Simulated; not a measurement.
**SiH4 (singlet): correlated methods under varied settings at distance H1–H2 along a hydrogen transfer = 1.385 Å**

What do other methods and options give for SiH4 (singlet) at this geometry, and how long do they take?

Method: the settings change from run to run; program: unnamed code, Gaussian basis.

2 further runs of the same task are left out: 2 that didn't finish.

## Step 1: The geometry

The geometry derives from fragments relaxed apart (PBE0/def2-TZVP) and kept rigid, so it is no stationary point. A hydrogen atom is moved between rigid fragments.

5 atoms, charge 0, spin multiplicity 1.

Atoms are counted from 1 here; the program's logs count them from 0.

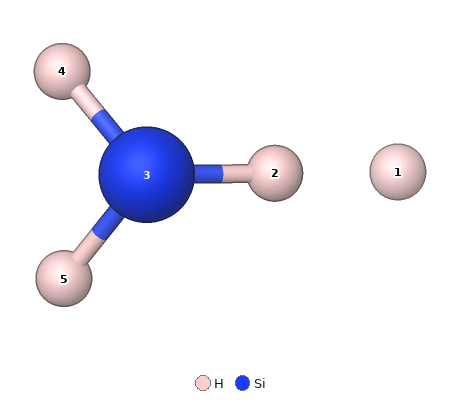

The structure; hydrogen pink, silicon blue; atoms are numbered from 1 in the order of the file.

## Step 2: BCCD(T) on RHF/def2-TZVP

File in.yaml:

```yaml
crystal:
  periodic: [false, false, false]
  atoms:
    - {symbol: H, position_ang: [-2.729575, 0.054876, 0.000000]}
    - {symbol: H, position_ang: [-1.344575, 0.054876, 0.000000]}
    - {symbol: Si, position_ang: [0.095425, 0.054876, 0.000000]}
    - {symbol: H, position_ang: [0.707605, -0.819409, 1.090012]}
    - {symbol: H, position_ang: [0.707605, -0.819409, -1.090012]}
basis:
  gaussian: {orbitals: def2-TZVP, point_charges: [{charge: -1.00, position_ang: [5.591, 0.298, 0.709]}]}
magnetization: {spin_polarized: false}
correlation: {method: bccd_t, electrons: valence, diis_vectors: 4}
```

Run with:

```bash
dft run in.yaml --threads 1 --pin off --events-out ev --progress --plain --max-ram 2393MiB
```

The program printed, shortened:

```text
Functional definition: HF
  name "HF"
  cite "Fock, Z. Phys. 61, 126 (1930) doi:10.1007/BF01340294"
  parent pbe
[...]
418 factors; integrals over basis functions are off by at most 2.1e-3 eV
[...]
mean field -7919.67942548 eV, -291.0428507348 hartree, gradient 2.1e-6 eV, S^2 0.000000; 0 other end points of the search recorded, 0 dependent functions left out; unrestricted orbitals would lower it
[...]
unrestricted determinant -7921.63148659 eV, -291.1145876577 hartree, S^2 0.9595
5 core orbitals not correlated: weight in the atoms' cores, before any rotation towards them, 1.000 or more for the frozen orbitals, at most 0.000 for the correlated occupied ones
reference -7919.67942548 eV, -291.0428507348 hartree; 4, 4 occupied and 52, 52 virtual orbitals, 418 factors
second order -4.31966671 eV of doubles, -0.00000000 eV of singles
cycle   1  -5.06701786 eV  change   -7.7e-1 eV  update   1.3e-1
[...]
cycle  14  -5.71146179 eV  change    4.2e-6 eV  update   4.2e-6
perturbative correction -0.34508056 eV, -0.0126814768 hartree
WARN: these amplitudes may be one of several solutions (largest doubles amplitude 0.43, level shift 0.12 eV)
Total energy: -7925.73596783 eV, -291.2654245610 hartree
```

Wall time 1.8 s (1 thread of Intel Xeon Platinum 8259CL at 2.50GHz, shared host).

From the report: correlation -6.0565 eV; largest double amplitude 0.43. The report flags that the cluster equations may have other roots.

## Step 3: CISD/STO-3G

Changes to in.yaml since step 2:

```diff
@@ -9,4 +9,4 @@
 basis:
-  gaussian: {orbitals: def2-TZVP, point_charges: [{charge: -1.00, position_ang: [5.591, 0.298, 0.709]}]}
-magnetization: {spin_polarized: false}
-correlation: {method: bccd_t, electrons: valence, diis_vectors: 4}
+  gaussian: {orbitals: STO-3G}
+correlation: {active_space: {ras: {orbitals: [4, 0, 4], electrons: 8, max_holes: 2, max_particles: 2}, fixed_orbitals: true}}
+output: {forces: true}
```

Same command.

The program printed, shortened:

```text
Functional definition: HF
  name "HF"
  cite "Fock, Z. Phys. 61, 126 (1930) doi:10.1007/BF01340294"
  parent pbe
[...]
142 factors; integrals over basis functions are off by at most 3.9e-5 eV
[...]
mean field -7826.23592825 eV, -287.6088655498 hartree, gradient 2.7e-6 eV, S^2 0.000000; 0 other end points of the search recorded, 0 dependent functions left out
reference -7826.23592825 eV, -287.6088655498 hartree; 9, 9 occupied and 4, 4 virtual orbitals, 142 factors
state -7830.28756580 eV, -287.7577604835 hartree
[...]
Total energy: -7830.28756580 eV, -287.7577604835 hartree
Atom 0 at    -2.729575     0.054876     0.000000 Å, force     0.600467    -0.296813     0.000000 eV/Å
Atom 1 at    -1.344575     0.054876     0.000000 Å, force    -2.336392     0.239924    -0.000000 eV/Å
Atom 2 at     0.095425     0.054876     0.000000 Å, force     3.955739    -2.308002    -0.000000 eV/Å
Atom 3 at     0.707605    -0.819409     1.090012 Å, force    -1.109907     1.182446    -0.643717 eV/Å
Atom 4 at     0.707605    -0.819409    -1.090012 Å, force    -1.109907     1.182446     0.643717 eV/Å
Dipole moment:     0.026117     0.148896     0.000000 e Å
```

Wall time 0.12 s (1 thread of Intel Xeon Platinum 8259CL at 2.50GHz, shared host).

From the report: 193 determinants.

## Step 4: BCCD on UHF/6-31G*

Changes to in.yaml since step 3:

```diff
@@ -9,4 +9,4 @@
 basis:
-  gaussian: {orbitals: STO-3G}
-correlation: {active_space: {ras: {orbitals: [4, 0, 4], electrons: 8, max_holes: 2, max_particles: 2}, fixed_orbitals: true}}
-output: {forces: true}
+  gaussian: {orbitals: "6-31G*", fitting: {mean_field: def2-universal-jkfit}}
+magnetization: {spin_polarized: true, initial_magnetization: 0}
+correlation: {method: bccd, electrons: valence, diis_vectors: 1}
```

The command is unchanged.

The program printed, shortened:

```text
Functional definition: HF
  name "HF"
  cite "Fock, Z. Phys. 61, 126 (1930) doi:10.1007/BF01340294"
  parent pbe
[...]
200 factors; integrals over basis functions are off by at most 1.2e-1 eV
[...]
mean field -7920.69863750 eV, -291.0803060857 hartree, gradient 6.3e-6 eV, S^2 0.963132; 5 other end points of the search recorded, 0 dependent functions left out
determinant -7920.69863750 eV, -291.0803060857 hartree, with singles and doubles -7923.29035525 eV, -291.1755499565 hartree
determinant -7917.35616365 eV, -290.9574724374 hartree, with singles and doubles -7921.91528081 eV, -291.1250169027 hartree
5 core orbitals not correlated: weight in the atoms' cores, before any rotation towards them, 1.000 or more for the frozen orbitals, at most 0.000 for the correlated occupied ones
reference -7920.69863750 eV, -291.0803060857 hartree; 4, 4 occupied and 18, 18 virtual orbitals, 200 factors
second order -1.92778668 eV of doubles, -0.00000000 eV of singles
cycle   1  -2.59095810 eV  change    7.6e-4 eV  update   6.2e-3
[...]
cycle  34  -2.60322183 eV  change   -5.0e-6 eV  update   3.5e-6
WARN: the results are in doubt because among natural orbitals full CI differs from the method by -0.083 eV
Total energy: -7923.30185933 eV, -291.1759727236 hartree
In doubt: among natural orbitals full CI differs from the method by -0.083 eV
```

It took 1.1 s on 1 thread of Intel Xeon Platinum 8259CL at 2.50GHz, shared host.

From the report: ⟨S²⟩ of the determinant 0.963 (pure singlet: 0.00); correlation -2.6032 eV; largest double amplitude 0.11. The determinant is far from a pure spin state, so its energy mixes those of several spin states (harmless only where they are near-degenerate, as at dissociation). Mind the lines of doubt at the end of the log.

## Step 5: BCCD(T) on UHF/6-31++G**

Changes to in.yaml since step 4:

```diff
@@ -9,4 +9,5 @@
 basis:
-  gaussian: {orbitals: "6-31G*", fitting: {mean_field: def2-universal-jkfit}}
+  gaussian: {orbitals: "6-31++G**", point_charges: [{charge: -1.00, position_ang: [4.918, -1.000, 0.272]}]}
 magnetization: {spin_polarized: true, initial_magnetization: 0}
-correlation: {method: bccd, electrons: valence, diis_vectors: 1}
+hamiltonian: {pseudopotentials: {relativity: scalar}}
+correlation: {method: bccd_t, electrons: outside_noble_gas}
```

Launched as before.

The program printed, shortened:

```text
Functional definition: HF
  name "HF"
  cite "Fock, Z. Phys. 61, 126 (1930) doi:10.1007/BF01340294"
  parent pbe
[...]
420 factors; integrals over basis functions are off by at most 1.7e-3 eV
[...]
mean field -7935.73141882 eV, -291.6327506096 hartree, gradient 2.2e-6 eV, S^2 0.955015; 6 other end points of the search recorded, 0 dependent functions left out
determinant -7935.73141882 eV, -291.6327506096 hartree, with singles and doubles -7938.96720333 eV, -291.7516634971 hartree
determinant -7932.73232483 eV, -291.5225359385 hartree, with singles and doubles -7937.62846506 eV, -291.7024657732 hartree
5 core orbitals not correlated: weight in the atoms' cores, before any rotation towards them, 1.000 or more for the frozen orbitals, at most 0.000 for the correlated occupied ones
reference -7935.73141882 eV, -291.6327506096 hartree; 4, 4 occupied and 38, 38 virtual orbitals, 420 factors
second order -2.53358028 eV of doubles, -0.00000000 eV of singles
cycle   1  -3.22269964 eV  change   -1.5e-1 eV  update   1.9e-2
[...]
cycle  17  -3.25202006 eV  change   -7.9e-7 eV  update   2.6e-6
perturbative correction -0.08962916 eV, -0.0032938110 hartree
Total energy: -7939.07306804 eV, -291.7555539535 hartree
Relativity: scalar
```

Wall time 2.7 s (1 thread of Intel Xeon Platinum 8259CL at 2.50GHz, shared host).

From the report: ⟨S²⟩ of the determinant 0.955 (pure singlet: 0.00); correlation -3.3416 eV; largest double amplitude 0.08. The determinant is far from a pure spin state, so its energy mixes those of several spin states (harmless only where they are near-degenerate, as at dissociation).

## Step 6: MP2 on RHF/6-31G*

File in.yaml:

```yaml
crystal:
  periodic: [false, false, false]
  atoms:
    - {symbol: H, position_ang: [-2.729575, 0.054876, 0.000000]}
    - {symbol: H, position_ang: [-1.344575, 0.054876, 0.000000]}
    - {symbol: Si, position_ang: [0.095425, 0.054876, 0.000000]}
    - {symbol: H, position_ang: [0.707605, -0.819409, 1.090012]}
    - {symbol: H, position_ang: [0.707605, -0.819409, -1.090012]}
basis:
  gaussian: {orbitals: "6-31G*"}
magnetization: {spin_polarized: false}
correlation: {method: mp2, electrons: outside_noble_gas}
accuracy: high
scf: {lower_state_search: off}
```

Launched as before.

The program printed, shortened:

```text
Functional definition: HF
  name "HF"
  cite "Fock, Z. Phys. 61, 126 (1930) doi:10.1007/BF01340294"
  parent pbe
[...]
536 factors; integrals over basis functions are off by at most 3.0e-9 eV
[...]
mean field -7918.55428490 eV, -291.0015025810 hartree, gradient 1.0e-8 eV, S^2 0.000000; 0 other end points of the search recorded, 0 dependent functions left out
5 core orbitals not correlated: weight in the atoms' cores, before any rotation towards them, 1.000 or more for the frozen orbitals, at most 0.000 for the correlated occupied ones
reference -7918.55428490 eV, -291.0015025810 hartree; 4, 4 occupied and 18, 18 virtual orbitals, 536 factors
second order -3.14887954 eV of doubles, -0.00000000 eV of singles
Total energy: -7921.70316443 eV, -291.1172217697 hartree
Checks for a lower state left out: stability, starts, cluster_reference, orbital_swaps, neighbouring_geometries, increment
```

Run time: 0.3 s. Hardware: 1 thread of Intel Xeon Platinum 8259CL at 2.50GHz, shared host.

## Step 7: CCSD(T)/aug-cc-pVDZ

Changes to in.yaml since step 6:

```diff
@@ -9,6 +9,6 @@
 basis:
-  gaussian: {orbitals: "6-31G*"}
+  gaussian: {orbitals: aug-cc-pVDZ}
 magnetization: {spin_polarized: false}
-correlation: {method: mp2, electrons: outside_noble_gas}
-accuracy: high
-scf: {lower_state_search: off}
+hamiltonian: {xc: {name: B3LYP}}
+correlation: {method: ccsd_t, electrons: valence}
+output: {forces: true}
```

Same command.

The program printed, shortened:

```text
Functional definition: B3LYP
  name "B3LYP"
  cite "Stephens, Devlin, Chabalowski & Frisch, J. Phys. Chem. 98, 11623 (1994) doi:10.1021/j100096a001"
  cite "Becke, Phys. Rev. A 38, 3098 (1988) doi:10.1103/PhysRevA.38.3098"
  cite "Lee, Yang & Parr, Phys. Rev. B 37, 785 (1988) doi:10.1103/PhysRevB.37.785"
  cite "Vosko, Wilk & Nusair, Can. J. Phys. 58, 1200 (1980) doi:10.1139/p80-159"
[...]
614 factors; integrals over basis functions are off by at most 1.4e-3 eV
[...]
mean field -7938.36575424 eV, -291.7295606506 hartree, gradient 1.8e-6 eV, S^2 0.000000; 0 other end points of the search recorded, 0 dependent functions left out; unrestricted orbitals would lower it
unrestricted determinant -7921.28741041 eV, -291.1019430910 hartree, S^2 0.9631
5 core orbitals not correlated: weight in the atoms' cores, before any rotation towards them, 1.000 or more for the frozen orbitals, at most 0.000 for the correlated occupied ones
reference -7918.95050903 eV, -291.0160635494 hartree; 4, 4 occupied and 54, 54 virtual orbitals, 614 factors
second order -4.52740681 eV of doubles, -0.18947490 eV of singles
cycle   1  -5.24059283 eV  change   -7.3e-1 eV  update   1.1e-1
[...]
cycle  13  -5.85366184 eV  change    3.1e-6 eV  update   2.5e-6
perturbative correction -0.32669543 eV, -0.0120058356 hartree
WARN: these amplitudes may be one of several solutions (largest doubles amplitude 0.40, level shift 0.82 eV)
[...]
Total energy: -7925.13086630 eV, -291.2431874900 hartree
Atom 0 at    -2.729575     0.054876     0.000000 Å, force     0.067670    -0.307254    -0.000000 eV/Å
Atom 1 at    -1.344575     0.054876     0.000000 Å, force    -2.136249     0.543768     0.000000 eV/Å
Atom 2 at     0.095425     0.054876     0.000000 Å, force     2.772968    -1.103696     0.000000 eV/Å
Atom 3 at     0.707605    -0.819409     1.090012 Å, force    -0.352194     0.433591     0.274315 eV/Å
Atom 4 at     0.707605    -0.819409    -1.090012 Å, force    -0.352194     0.433591    -0.274315 eV/Å
Dipole moment:     0.040995     0.112392     0.000000 e Å
```

Run time: 5.5 s. Hardware: 1 thread of Intel Xeon Platinum 8259CL at 2.50GHz, shared host.

From the report: correlation -6.1804 eV; T1 0.024; largest double amplitude 0.40. The orbitals are Kohn-Sham ones, so correlation energy and T1 don't compare with those on Hartree-Fock orbitals. The report flags that the cluster equations may have other roots.

## Step 8: CCSD(T) on RHF/6-31++G**

Changes to in.yaml since step 7:

```diff
@@ -9,6 +9,5 @@
 basis:
-  gaussian: {orbitals: aug-cc-pVDZ}
+  gaussian: {orbitals: "6-31++G**"}
 magnetization: {spin_polarized: false}
-hamiltonian: {xc: {name: B3LYP}}
-correlation: {method: ccsd_t, electrons: valence}
-output: {forces: true}
+correlation: {method: ccsd_t, electrons: outside_noble_gas}
+accuracy: high
```

Same command.

The program printed, shortened:

```text
Functional definition: HF
  name "HF"
  cite "Fock, Z. Phys. 61, 126 (1930) doi:10.1007/BF01340294"
  parent pbe
[...]
904 factors; integrals over basis functions are off by at most 4.0e-9 eV
[...]
mean field -7918.85246640 eV, -291.0124605491 hartree, gradient 2.7e-8 eV, S^2 0.000000; 0 other end points of the search recorded, 0 dependent functions left out; unrestricted orbitals would lower it
unrestricted determinant -7920.87723305 eV, -291.0868693510 hartree, S^2 0.9611
5 core orbitals not correlated: weight in the atoms' cores, before any rotation towards them, 1.000 or more for the frozen orbitals, at most 0.000 for the correlated occupied ones
reference -7918.85246640 eV, -291.0124605491 hartree; 4, 4 occupied and 38, 38 virtual orbitals, 904 factors
second order -3.75000179 eV of doubles, -0.00000000 eV of singles
cycle   1  -4.44788025 eV  change   -7.0e-1 eV  update   1.3e-1
[...]
cycle  27  -5.14563841 eV  change  -1.8e-11 eV  update  6.6e-11
perturbative correction -0.27417829 eV, -0.0100758663 hartree
WARN: these amplitudes may be one of several solutions (largest doubles amplitude 0.44, level shift 0.01 eV)
Total energy: -7924.27228309 eV, -291.2116351391 hartree
```

It took 1.9 s on 1 thread of Intel Xeon Platinum 8259CL at 2.50GHz, shared host.

From the report: correlation -5.4198 eV; T1 0.045; largest double amplitude 0.44. The report flags that the cluster equations may have other roots.

## Step 9: CCSD on UHF/6-31++G**

Changes to in.yaml since step 8:

```diff
@@ -10,4 +10,4 @@
   gaussian: {orbitals: "6-31++G**"}
-magnetization: {spin_polarized: false}
-correlation: {method: ccsd_t, electrons: outside_noble_gas}
-accuracy: high
+magnetization: {spin_polarized: true, initial_magnetization: 0}
+correlation: {method: ccsd, electrons: all, diis_vectors: 1}
+output: {forces: true}
```

Same command.

The program printed, shortened:

```text
Functional definition: HF
  name "HF"
  cite "Fock, Z. Phys. 61, 126 (1930) doi:10.1007/BF01340294"
  parent pbe
[...]
420 factors; integrals over basis functions are off by at most 1.7e-3 eV
[...]
mean field -7920.87721682 eV, -291.0868687549 hartree, gradient 1.9e-6 eV, S^2 0.961138; 5 other end points of the search recorded, 0 dependent functions left out
determinant -7920.87721682 eV, -291.0868687549 hartree, with singles and doubles -7924.40301845 eV, -291.2164395746 hartree
determinant -7917.72394321 eV, -290.9709880869 hartree, with singles and doubles -7923.08840742 eV, -291.1681285105 hartree
determinant -7918.85245378 eV, -291.0124600853 hartree, with singles and doubles -7924.35836704 eV, -291.2147986656 hartree
reference -7920.87721682 eV, -291.0868687549 hartree; 9, 9 occupied and 38, 38 virtual orbitals, 420 factors
second order -2.83997071 eV of doubles, -0.00000000 eV of singles
cycle   1  -3.51278687 eV  change   -1.8e-1 eV  update   1.6e-2
[...]
cycle  38  -3.54061355 eV  change    2.0e-6 eV  update   2.7e-6
[...]
Total energy: -7924.41783037 eV, -291.2169839028 hartree
Atom 0 at    -2.729575     0.054876     0.000000 Å, force    -0.146454    -0.184233    -0.000000 eV/Å
Atom 1 at    -1.344575     0.054876     0.000000 Å, force    -1.473496     0.338031     0.000000 eV/Å
Atom 2 at     0.095425     0.054876     0.000000 Å, force     2.712031    -1.658407    -0.000000 eV/Å
Atom 3 at     0.707605    -0.819409     1.090012 Å, force    -0.546041     0.752305     0.059459 eV/Å
Atom 4 at     0.707605    -0.819409    -1.090012 Å, force    -0.546041     0.752305    -0.059459 eV/Å
Dipole moment:     0.041361     0.128549     0.000000 e Å
```

Run time: 12 s. Hardware: 1 thread of Intel Xeon Platinum 8259CL at 2.50GHz, shared host.

From the report: ⟨S²⟩ of the determinant 0.961 (pure singlet: 0.00); correlation -3.5406 eV; T1 0.018; largest double amplitude 0.07. The determinant is far from a pure spin state, so its energy mixes those of several spin states (harmless only where they are near-degenerate, as at dissociation).

## Step 10: All runs side by side

 † marks a result that the program doubts.

```csv
level,correlated,functions,energy (eV),time
BCCD(T) on RHF/def2-TZVP (beside a point charge) †,valence,61,-7925.7360,1.8 s
CISD/STO-3G,outside noble gas,13,-7830.2876,0.12 s
BCCD on UHF/6-31G* †,valence,27,-7923.3019,1.1 s
"BCCD(T) on UHF/6-31++G** (beside a point charge, relativity set)",outside noble gas,47,-7939.0731,2.7 s
MP2 on RHF/6-31G*,outside noble gas,27,-7921.7032,0.3 s
CCSD(T)/aug-cc-pVDZ (on B3LYP orbitals) †,valence,63,-7925.1309,5.5 s
CCSD(T) on RHF/6-31++G** †,outside noble gas,47,-7924.2723,1.9 s
CCSD on UHF/6-31++G**,all,47,-7924.4178,12 s
```

## Step 11: Outcome

| quantity | value |
| --- | --- |
| runs | 8 |
| quickest | CISD/STO-3G, 0.12 s |
| slowest | CCSD on UHF/6-31++G**, 12 s |

**Reading.** Total energies in different bases, with other cores or another treatment of relativity can't be set against each other. CCSD on UHF/6-31++G** took 96 times as long as CISD/STO-3G; the jobs differ in more than the method.
